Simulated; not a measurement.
**GeLiH2O: single-point calculation**

The run: single-point calculation of GeLiH2O, multiplicity 2, SMILES [Li][O][GeH2]. Method and program: UKS r2SCAN-D4/def2-TZVPP.

The geometry is a minimum found at another level. The geometry comes from this level: PBE0-D4/def2-TZVP.

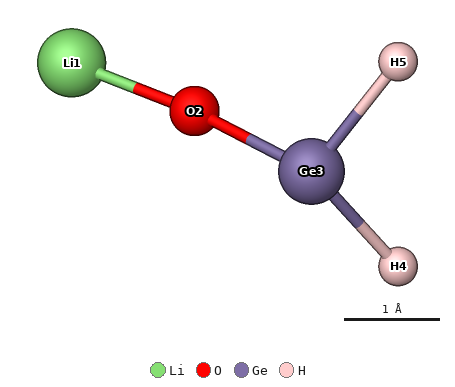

*The structure as given in the input (ball-and-stick view, seen at a tilt; atoms are numbered from 1 in the order of the input). Sticks mark near contacts.*

Bond lengths as drawn: Ge–H 1.57 Å, Ge–O 1.73 Å and Li–O 1.61 Å.

**Input**
```yaml
crystal:
  periodic: [false, false, false]
  atoms:
    - {symbol: Li, position_ang: [-1.156108, -0.744195, 2.182814]}
    - {symbol: O, position_ang: [-0.370511, -0.321621, 0.836546]}
    - {symbol: Ge, position_ang: [0.646429, -0.005013, -0.526394]}
    - {symbol: H, position_ang: [-0.058898, -0.458968, -1.849787]}
    - {symbol: H, position_ang: [0.939088, 1.529797, -0.643170]}
basis:
  gaussian: {orbitals: def2-TZVPP}
magnetization: {spin_polarized: true, initial_magnetization: 1}
hamiltonian: {xc: r2scan, dispersion: d4}
```

Launched with:
```bash
dft run in.yaml --threads 2 --pin off --events-out ev --progress --plain --max-ram 4352MiB
```

**What the program printed**
```
Functional definition: r2SCAN
  name "r2SCAN"
  cite "Furness, Kaplan, Ning, Perdew & Sun, J. Phys. Chem. Lett. 11, 8208 (2020) doi:10.1021/acs.jpclett.0c02405"
  cite "Furness, Kaplan, Ning, Perdew & Sun, J. Phys. Chem. Lett. 11, 9248 (2020) doi:10.1021/acs.jpclett.0c03077"
  parent r2scan
  parameter k0 = 0.174
  parameter k1 = 0.065
  parameter a1 = 4.9479
  exchange = r2scan_x(k0 = k0, k1 = k1, a1 = a1)
  correlation = r2scan_c
772 factors; their error is unknown
mean field evaluation 1: about -58792.0261 eV, gradient 5.5e1 eV
mean field evaluation 2: about -58656.4637 eV, gradient 1.3e2 eV
mean field evaluation 4: about -58802.0752 eV, gradient 1.2e1 eV
mean field evaluation 8: about -58802.3948 eV, gradient 2.1e-1 eV
mean field evaluation 16: about -58802.3837 eV, gradient 1.4e-4 eV
mean field -58802.38368574 eV, -2160.9477427638 hartree, gradient 7.9e-5 eV, S^2 0.753417; 0 other end points of the search recorded, 0 dependent functions left out
reference -58802.38370662 eV, -2160.9477435312 hartree; 23, 22 occupied and 103, 104 virtual orbitals, 772 factors
Total energy: -58802.40014469 eV, -2160.9483476190 hartree
```

**Summary**

| quantity | value |
| --- | --- |
| outcome | converged |
| total energy | −58802.4001 eV |
| mean-field energy | −58802.3837 eV |
| dispersion energy | −0.0164 eV |
| ⟨S²⟩ | 0.753 |
| SCF solution under orbital rotations | stable |
| hardware | 2 threads of Intel Xeon @ 2.50GHz, 11 GiB of memory available, shared host |
| wall time | 3.9 s (CPU time 7.2 s) |
| peak memory | 0.22 GiB |
